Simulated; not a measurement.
## Run report: Al₈Si, geometry relaxation

The run: geometry relaxation of Al₈Si (slab, 9 atoms in the cell). Method and program: DFT LDA, scalar-relativistic, plane waves, PAW, PAW set soft_1, no spin polarisation.

The structure derives from a Materials Project entry. The input holds or restrains some coordinates. Forces given for the steps count only the free coordinates.

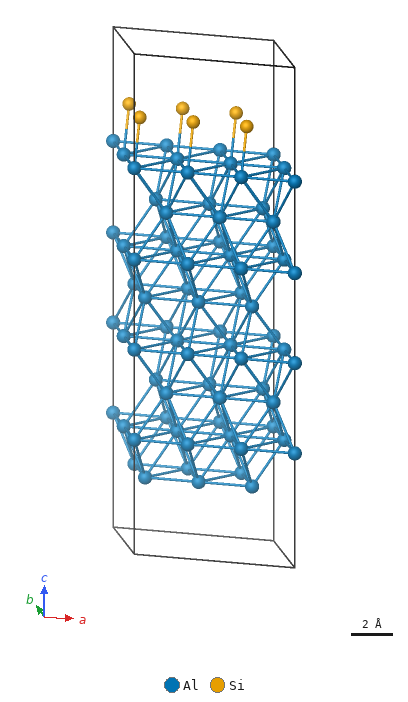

The structure as given in the input (ball-and-stick view of the 3 × 2 repeat of the cell, with the vacuum cut short, seen slightly off an axis). An atom can appear more than once, as a periodic image. Near neighbours in the periodic cell (some may lie outside the picture): Al has 9 Al at 2.81 to 2.83 Å; Al has 12 Al at 2.81 to 2.87 Å; Al has 9 Al at 2.81 to 2.87 Å and 1 Si at 2.54 Å; Si has 1 Al at 2.54 Å.

Input:
```yaml
crystal:
  lattice:
    - [2.8143536329, 0.0, 0.0]
    - [-1.4071768165, 2.4373017414, 0.0]
    - [0.0, 0.0, 31.7377649906]
  atoms:
    - { symbol: Al, position: [0.3333333333, 0.6666666667, 0.1260328193] }
    - { symbol: Al, position: [0.0, 0.0, 0.1988768783] }
    - { symbol: Al, position: [0.6666666667, 0.3333333333, 0.2717209373] }
    - { symbol: Al, position: [0.0, 0.0, 0.3445649962] }
    - { symbol: Al, position: [0.3333333333, 0.6666666667, 0.4167133939] }
    - { symbol: Al, position: [0.0, 0.0, 0.4899430426] }
    - { symbol: Al, position: [0.6666666667, 0.3333333333, 0.5631201551] }
    - { symbol: Al, position: [0.0, 0.0, 0.6376556445] }
    - { symbol: Si, position: [0.1666666667, 0.3333333333, 0.713341405] }
basis:
  ecutwfc: 420
kpoints:
  mp_grid: { grid: [12, 12, 1] }
hamiltonian:
  xc: lda
  pseudopotentials: { kind: paw, paw: { folder: soft_1 } }
scf:
  occupations: { method: gaussian, width: 0.1 }
output:
  forces: true
  eigenvalues: true
relax:
  adjacent_minimum: "off"
  f_tol: 0.025
  max_steps: 16
  constraints: [{ sites: [0, 1, 2, 3, 4, 5, 6, 7] }, { sites: [8], fix: xy }]
efield:
  axis: 3
  dipole_correction: true
  ramp_width: 0.04
```

Run as:
```bash
dft run input.yaml --threads 1 --pin off --max-ram 3072MiB --backend cpu --events-out ev --progress --plain --runs-dir out
```

The program's output:
```
Warning: [file] the record states the generating functional pbe (its physics header spells it `PBE`), which answers neither for hamiltonian.xc's functional nor for the lda family's — results may be inconsistent (PPs are generated against a specific XC)
Warning: [file] the record states the generating functional pbe (its physics header spells it `PBE`), which answers neither for hamiltonian.xc's functional nor for the lda family's — results may be inconsistent (PPs are generated against a specific XC)
Engine: dft, x86_64-unknown-linux-gnu
Pseudopotentials: kind: paw
Pseudopotential: Al, paw, valence charge 3, recommended cutoff 420 eV (normal), [file]
Pseudopotential: Si, paw, valence charge 4, recommended cutoff 420 eV (normal), [file]
Functional definition: SPW92
  exchange = slater_x
  correlation = pw_c
Crystal: 9 atoms, lattice volume = 217.703 Å³
Basis set: ecut = 420 eV, 4283 PW (Γ)
Bands: 23, of which v1, the nominal top of the filled ones, is band 14 counted from 1 (13 counted from 0)
Symmetry: 2 space group operations
Space group: Cm (ITA 8), of the structure as read, at distance tolerance 6.0e-5 Å
k-points: 43 of 144 (time reversal used)
Non-local potential: Al, projectors of the file, l = 0: 2, l = 1: 2, l = 2: 1
Non-local potential: Si, projectors of the file, l = 0: 2, l = 1: 2, l = 2: 1
PAW form: soft (Blöchl's): semilocal exchange-correlation on the pseudo side does not see the compensation charge
PAW frozen core: Al, regenerated for the run's functional, and the local potential with it (the file was generated under x = pbe(κ = 0.804, μ = 0.2195149727645171), c = pbe(β = 0.06672455060314922))
PAW frozen core: Si, regenerated for the run's functional, and the local potential with it (the file was generated under x = pbe(κ = 0.804, μ = 0.2195149727645171), c = pbe(β = 0.06672455060314922))
PAW one-centre angular grid: Al, 110 points (default); XC on 64 Gauss nodes
PAW one-centre angular grid: Si, 110 points (default); XC on 64 Gauss nodes
Initial density: superposition of atomic densities (neutral atoms: chi_scale 0, normalization atom)
Initial wavefunctions: pseudopotential atomic-orbital guess
Functional: x = slater, c = lda
SCF iter   1: F=—  HF=-4711.410162 eV  |F-HF|=—  |Δ(HF+E_count)|=         —  Δρ=2.08e-2  dr2=2.08e1  ethr=3.10e-3  p=0.000 e·Å  D=1.04e-7 V/Å  ΔV_dip=-0.00 eV  dr2_dipole=1.95e0  V_vac-E_F(+/−)=7.16/7.16 eV  ⟨swp⟩=9.7  Hψ=7161  notcnv=0  defer=2
efield: sawtooth ramp at fractional position 0.8997 (placed from the atoms, in the widest stretch of the axis that holds none; the zero of the levels goes with the place), width 0.0400; the density the first Hamiltonian is built on has a dipole p = 0.000 e·Å; the dipole correction subtracts the counter field D = 1.04e-7 V/Å, which shifts the + side's vacuum level by -0.00 eV against the − side's; the planar-averaged density in the ramp window peaks in size at 1.9e-5 e/Å³
preconditioner: auto → LDOS  [metal: Δε(μ)=0.076 eV  Ē_g=7.311 eV  σ=0.100 eV  W_gap=0.37  n_scr=18 (ndim 8)  ℏωp=13.3 eV  f_vac=0.262  D(μ)=1.93/eV (n_scr^D=12)  β→1.0]
SCF iter   2: F=—  HF=-4712.004203 eV  |F-HF|=—  |Δ(HF+E_count)|=   5.94e-1  Δρ=2.26e-2  dr2=5.49e1  ethr=3.10e-3  p=-0.048 e·Å  D=-4.02e-2 V/Å  ΔV_dip=1.27 eV  dr2_dipole=4.24e0  V_vac-E_F(+/−)=2.42/1.14 eV  ⟨swp⟩=5.3  Hψ=3180  notcnv=0  defer=135  recentre
SCF iter   3: F=—  HF=-4710.521267 eV  |F-HF|=—  |Δ(HF+E_count)|=    1.48e0  Δρ=9.40e-3  dr2=5.09e0  ethr=3.10e-3  p=-0.001 e·Å  D=-9.77e-4 V/Å  ΔV_dip=0.03 eV  dr2_dipole=3.75e-2  V_vac-E_F(+/−)=5.83/5.80 eV  ⟨swp⟩=5.2  Hψ=3290  notcnv=0  defer=94
SCF iter   4: F=—  HF=-4710.281205 eV  |F-HF|=—  |Δ(HF+E_count)|=   2.40e-1  Δρ=1.71e-3  dr2=8.41e-2  ethr=3.10e-3  p=-0.009 e·Å  D=-7.89e-3 V/Å  ΔV_dip=0.25 eV  dr2_dipole=7.16e-3  V_vac-E_F(+/−)=4.89/4.64 eV  ⟨swp⟩=2.0  Hψ=1216  notcnv=0  defer=100
SCF iter   5: F=—  HF=-4710.279688 eV  |F-HF|=—  |Δ(HF+E_count)|=   1.52e-3  Δρ=7.93e-4  dr2=1.84e-2  ethr=3.00e-4  p=-0.016 e·Å  D=-1.33e-2 V/Å  ΔV_dip=0.42 eV  dr2_dipole=7.59e-3  V_vac-E_F(+/−)=4.63/4.21 eV  ⟨swp⟩=2.5  Hψ=1632  notcnv=0  defer=117
SCF iter   6: F=—  HF=-4710.278532 eV  |F-HF|=—  |Δ(HF+E_count)|=   1.16e-3  Δρ=3.22e-4  dr2=1.96e-3  ethr=6.57e-5  p=-0.017 e·Å  D=-1.42e-2 V/Å  ΔV_dip=0.45 eV  dr2_dipole=8.73e-5  V_vac-E_F(+/−)=4.64/4.19 eV  ⟨swp⟩=1.6  Hψ=1028  notcnv=0  defer=117
SCF iter   7: F=—  HF=-4710.278511 eV  |F-HF|=—  |Δ(HF+E_count)|=   2.09e-5  Δρ=8.17e-5  dr2=2.00e-4  ethr=6.99e-6  p=-0.017 e·Å  D=-1.42e-2 V/Å  ΔV_dip=0.45 eV  dr2_dipole=1.03e-4  V_vac-E_F(+/−)=4.65/4.20 eV  ⟨swp⟩=2.1  Hψ=1324  notcnv=0  defer=117
SCF iter   8: F=—  HF=-4710.278501 eV  |F-HF|=—  |Δ(HF+E_count)|=   1.06e-5  Δρ=3.26e-5  dr2=2.27e-5  ethr=7.13e-7  p=-0.018 e·Å  D=-1.46e-2 V/Å  ΔV_dip=0.46 eV  dr2_dipole=2.20e-7  V_vac-E_F(+/−)=4.65/4.18 eV  ⟨swp⟩=1.7  Hψ=1153  notcnv=0  defer=117
SCF iter   9: F=-4710.278494 eV  HF=-4710.278499 eV  |F-HF|=4.96e-6  |Δ(HF+E_count)|=   1.38e-6  Δρ=9.14e-6  dr2=4.53e-6  ethr=5.58e-8  p=-0.018 e·Å  D=-1.46e-2 V/Å  ΔV_dip=0.46 eV  dr2_dipole=6.79e-7  V_vac-E_F(+/−)=4.64/4.18 eV  ⟨swp⟩=18.5  Hψ=6844  notcnv=0
SCF 1 converged in 9 iterations: F = -4710.278494 eV  dr2 = 4.53e-6
  greatest PAW one-centre occupation: 0.700 electrons in one spin orbital (limit 2), on the Si atom at site 8 (counted from 0), in its partial waves of l = 0
relax step   1: F+E_penalty+E_count = -4710.27849424 eV  Δ(F+E_penalty+E_count) = +0.000e0 eV  max|allowed force component| = 4.011e-2 eV/Å  Δτ_max = 0.0000 Å  (9 SCF iters, dr2 threshold 1.56e-5 eV, accepted)
Initial density: handed on by an earlier stage of this run
Initial wavefunctions: those handed on with the density
iter 1 solved again at ethr=6.25e-7 eV; its pass at ethr=3.10e-3 eV (dr2=1.75e-4 eV) is discarded
SCF iter   1: F=—  HF=-4710.278665 eV  |F-HF|=—  |Δ(HF+E_count)|=         —  Δρ=1.33e-4  dr2=1.86e-4  ethr=6.25e-7  p=-0.018 e·Å  D=-1.46e-2 V/Å  ΔV_dip=0.46 eV  dr2_dipole=5.55e-5  V_vac-E_F(+/−)=4.64/4.18 eV  ⟨swp⟩=2.5  Hψ=3647  notcnv=0  defer=59
efield: sawtooth ramp at fractional position 0.8997 (handed on by an earlier solve), width 0.0400; the density the first Hamiltonian is built on has a dipole p = -0.018 e·Å; the dipole correction subtracts the counter field D = -1.46e-2 V/Å, which shifts the + side's vacuum level by +0.46 eV against the − side's; the planar-averaged density in the ramp window peaks in size at 5.3e-6 e/Å³
preconditioner: auto → LDOS  [metal: Δε(μ)=0.083 eV  Ē_g=7.149 eV  σ=0.100 eV  W_gap=0.42  n_scr=18 (ndim 8)  ℏωp=13.3 eV  f_vac=0.271  D(μ)=1.68/eV (n_scr^D=10)  β→1.0]
SCF iter   2: F=—  HF=-4710.278674 eV  |F-HF|=—  |Δ(HF+E_count)|=   9.41e-6  Δρ=1.14e-4  dr2=3.12e-4  ethr=6.25e-7  p=-0.017 e·Å  D=-1.43e-2 V/Å  ΔV_dip=0.46 eV  dr2_dipole=1.01e-5  V_vac-E_F(+/−)=4.63/4.17 eV  ⟨swp⟩=2.0  Hψ=1421  notcnv=0  defer=59
SCF iter   3: F=—  HF=-4710.278640 eV  |F-HF|=—  |Δ(HF+E_count)|=   3.44e-5  Δρ=1.97e-5  dr2=1.73e-5  ethr=6.25e-7  p=-0.018 e·Å  D=-1.47e-2 V/Å  ΔV_dip=0.47 eV  dr2_dipole=9.82e-6  V_vac-E_F(+/−)=4.64/4.18 eV  ⟨swp⟩=2.0  Hψ=1182  notcnv=0  defer=59
SCF iter   4: F=—  HF=-4710.278668 eV  |F-HF|=—  |Δ(HF+E_count)|=   2.79e-5  Δρ=6.92e-6  dr2=2.95e-7  ethr=6.18e-8  p=-0.018 e·Å  D=-1.47e-2 V/Å  ΔV_dip=0.47 eV  dr2_dipole=3.19e-7  V_vac-E_F(+/−)=4.64/4.18 eV  ⟨swp⟩=1.7  Hψ=1088  notcnv=0  defer=59
SCF iter   5: F=-4710.278668 eV  HF=-4710.278668 eV  |F-HF|=9.35e-8  |Δ(HF+E_count)|=   1.34e-8  Δρ=1.74e-6  dr2=7.46e-8  ethr=3.57e-10  p=-0.018 e·Å  D=-1.46e-2 V/Å  ΔV_dip=0.46 eV  dr2_dipole=2.61e-8  V_vac-E_F(+/−)=4.64/4.18 eV  ⟨swp⟩=11.8  Hψ=5898  notcnv=0
SCF 2 converged in 5 iterations: F = -4710.278668 eV  dr2 = 7.46e-8
relax step   2: F+E_penalty+E_count = -4710.27866759 eV  Δ(F+E_penalty+E_count) = -1.733e-4 eV  max|allowed force component| = 4.401e-4 eV/Å  Δτ_max = 0.0085 Å  (5 SCF iters, accepted)
```

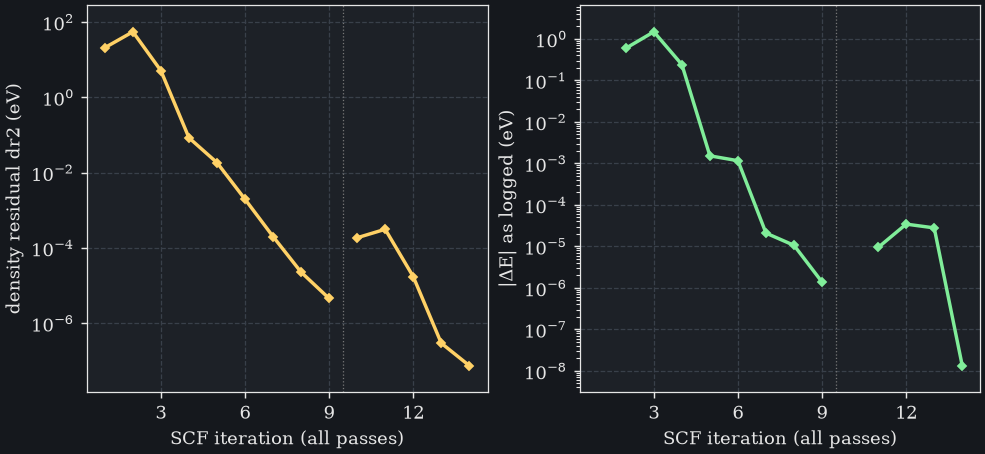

Convergence of the self-consistent field: density residual dr2 and size of the energy change against the SCF iteration. The dotted lines part the SCF passes of the relaxation: geometry steps, rejected trials and re-solves on a re-selected basis. The passes take 9 and 5 iterations.

```
SCF converged after 5 iterations
Free energy (F): -4710.278668 eV
Harris-Foulkes:  -4710.278668 eV  (|F-HF|=9.35e-8)
Internal energy: -4710.270268 eV  (E = F + TS)
E sigma→0 (E₀):  -4710.274468 eV
Entropy (-TS):   -0.008400 eV (-0.933 meV/atom)
Fermi energy:    3.932190 eV
Dipole field:    D = -0.014855 V/Å  (p = -0.017872 e·Å, saw-weighted, corrected)
Work function:   Φ+ = 4.6423 eV   Φ− = 4.1708 eV
Levels:          The Fermi level and band energies are counted from a zero that moves with the ramp; work functions are not
--- Per-component energies (eV) ---
  E_band       = -15.691481
  E_kinetic    = 220.607277
  E_local      = -5763.970554  (includes V_loc(G=0)·N_el)
  E_nonlocal   = 109.581356
  E_hartree    = 2866.865338
  E_xc         = -355.048092
  E_vxc        = -283.620099  (∫ρ·V_xc dr)
  E_paw        = -4046.057842  (= ΣΔE_a)
  E_vpaw       = -32.117692  (= ΣTr[D̂ρ^β])
  E_aug_tail   = 0.000003  (compensation charges beyond the density's cutoff)
  E_efield     = 0.000133  (sawtooth field / dipole correction)
  E_vefield    = 0.116690  (∫n·V_field dr)
  E_ewald      = 2257.222050
  E_core_change = 0.530064  (= ΣΔE_core)
  E_smearing   = -0.008400  (= −TS)
  E_closure    = 0.000000  (closes the sum)
  Σ components = -4710.278668   (vs F -4710.278668, Δ=0.00e0)
--- Forces (eV/Å), atoms counted from 1 ---
  atom   1  Al     0.00000000    -0.00068970     0.01513799
  atom   2  Al    -0.00000000     0.00637338     0.00541280
  atom   3  Al     0.00000000    -0.00059001    -0.01812715
  atom   4  Al    -0.00000000     0.00231159     0.02299167
  atom   5  Al    -0.00000000     0.00573528     0.08234975
  atom   6  Al     0.00000000    -0.02689992    -0.06825308
  atom   7  Al     0.00000000    -0.00604760     0.07794729
  atom   8  Al     0.00000000    -0.15636015    -0.11797358
  atom   9  Si    -0.00000000     0.17616337     0.00044008
  max |Σ_I F_I| component: 7.42e-5 eV/Å
--- Band table (eV; the first three rows and the last of 43) ---
  k-point 0: bands = ["-7.6581", "-7.3170", "-6.9606", "-6.4610", "-5.7594", "-4.9380", "-3.9559", "-2.8474", "-1.5821", "-0.3739", "1.0424", "2.4968", "4.0515", "5.6214", "6.9623", "7.9924", "8.3488", "9.8235", "9.9191", "12.0103", "12.0745", "12.9355", "12.9371"]
  k-point 1: bands = ["-7.4890", "-7.1449", "-6.7890", "-6.2899", "-5.5891", "-4.7685", "-3.7874", "-2.6799", "-1.4153", "-0.2138", "1.2030", "2.6552", "4.2078", "5.7761", "7.1166", "8.1474", "8.5100", "9.9671", "10.0329", "11.1838", "12.1053", "12.1902", "12.2010"]
  k-point 2: bands = ["-6.9828", "-6.6299", "-6.2754", "-5.7782", "-5.0794", "-4.2614", "-3.2832", "-2.1791", "-0.9176", "0.2656", "1.6811", "3.1250", "4.6672", "6.2232", "7.5189", "8.2650", "8.7042", "8.8866", "9.3169", "9.4108", "9.8756", "10.3656", "10.5762"]
  k-point 42: bands = ["-3.1944", "-2.7475", "-2.4050", "-1.9237", "-1.2460", "-0.4541", "0.4828", "1.5044", "2.3137", "2.4536", "3.0879", "3.1600", "3.3960", "3.4620", "3.5261", "3.7006", "3.9623", "4.0344", "4.4845", "4.7689", "5.4884", "5.5027", "5.7852"]
--- Relaxed structure (2 steps of the walk, 2 accepted, 0 SCFs on fresh bases) ---
  F+E_penalty+E_count = -4710.27866759 eV   max|allowed force component| = 4.401e-4 eV/Å
  atoms:
    - { symbol: Al, position: [0.33333333335000004, 0.6666666667, 0.12603281929999996] }
    - { symbol: Al, position: [1.0108512101461507e-17, 2.2420775429197073e-44, 0.1988768783] }
    - { symbol: Al, position: [0.66666666665, 0.3333333333, 0.2717209373] }
    - { symbol: Al, position: [1.0108512101461507e-17, 2.2420775429197073e-44, 0.3445649962] }
    - { symbol: Al, position: [0.33333333335000004, 0.6666666667, 0.4167133939] }
    - { symbol: Al, position: [1.0108512101461507e-17, 2.2420775429197073e-44, 0.48994304259999993] }
    - { symbol: Al, position: [0.66666666665, 0.3333333333, 0.5631201550999999] }
    - { symbol: Al, position: [1.0108512101461507e-17, 2.2420775429197073e-44, 0.6376556445] }
    - { symbol: Si, position: [0.16666666665, 0.3333333333, 0.7130738202147493] }
```

Trajectory as extended XYZ (Å, eV, eV/Å), 2 frames, from step=1 to step=2:
```
9
Lattice="2.8144 0.0000 0.0000 -1.4072 2.4373 0.0000 0.0000 0.0000 31.7378" Properties=species:S:1:pos:R:3:forces:R:3 step=1 energy=-4710.27849
Al    0.0000    1.6249    4.0000    0.0000  -0.0007   0.0158
Al    0.0000    0.0000    6.3119    0.0000   0.0063   0.0057
Al    1.4072    0.8124    8.6238    0.0000  -0.0006  -0.0185
Al    0.0000    0.0000   10.9357    0.0000   0.0023   0.0230
Al    0.0000    1.6249   13.2256    0.0000   0.0057   0.0825
Al    0.0000    0.0000   15.5497    0.0000  -0.0268  -0.0682
Al    1.4072    0.8124   17.8722    0.0000  -0.0059   0.0779
Al    0.0000    0.0000   20.2378    0.0000  -0.1466  -0.0780
Si    0.0000    0.8124   22.6399    0.0000   0.1662  -0.0401
9
Lattice="2.8144 0.0000 0.0000 -1.4072 2.4373 0.0000 0.0000 0.0000 31.7378" Properties=species:S:1:pos:R:3:forces:R:3 step=2 energy=-4710.27867
Al    0.0000    1.6249    4.0000    0.0000  -0.0007   0.0151
Al    0.0000    0.0000    6.3119    0.0000   0.0064   0.0054
Al    1.4072    0.8124    8.6238    0.0000  -0.0006  -0.0181
Al    0.0000    0.0000   10.9357    0.0000   0.0023   0.0230
Al    0.0000    1.6249   13.2256    0.0000   0.0057   0.0824
Al    0.0000    0.0000   15.5497    0.0000  -0.0269  -0.0683
Al    1.4072    0.8124   17.8722    0.0000  -0.0060   0.0779
Al    0.0000    0.0000   20.2378    0.0000  -0.1564  -0.1180
Si    0.0000    0.8124   22.6314    0.0000   0.1762   0.0004
```

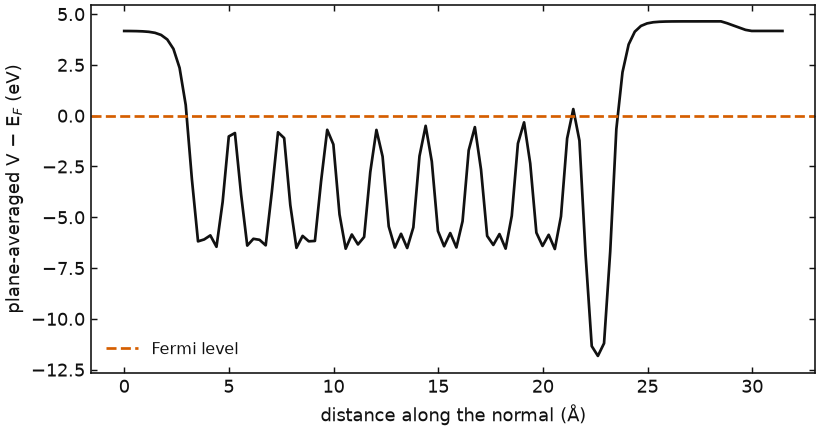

Plane average of the electrostatic potential energy of an electron across the cell, from the Fermi level. The vacuum level lies 4.64 eV above the Fermi level on the upper side and 4.17 eV on the lower.

Results in brief:

```csv
quantity,value
outcome,converged under the restraints of the input
electrons treated,28
free energy,−4710.2787 eV
"work function, top face",4.64 eV
"work function, bottom face",4.17 eV
Fermi energy,3.932 eV
gap on the k-point mesh,none (metallic)
final volume,217.70 Å³
work function (upper face),4.64 eV
"largest force (length of the vector) at the end, held atoms and coordinates included",0.196 eV/Å
hardware,"1 thread of AMD EPYC (Zen 3), 32 GiB of memory available, shared host"
wall time,44 s
peak memory,0.53 GiB
```

Remarks:

Warnings of the run: the PAW datasets were made with another functional.
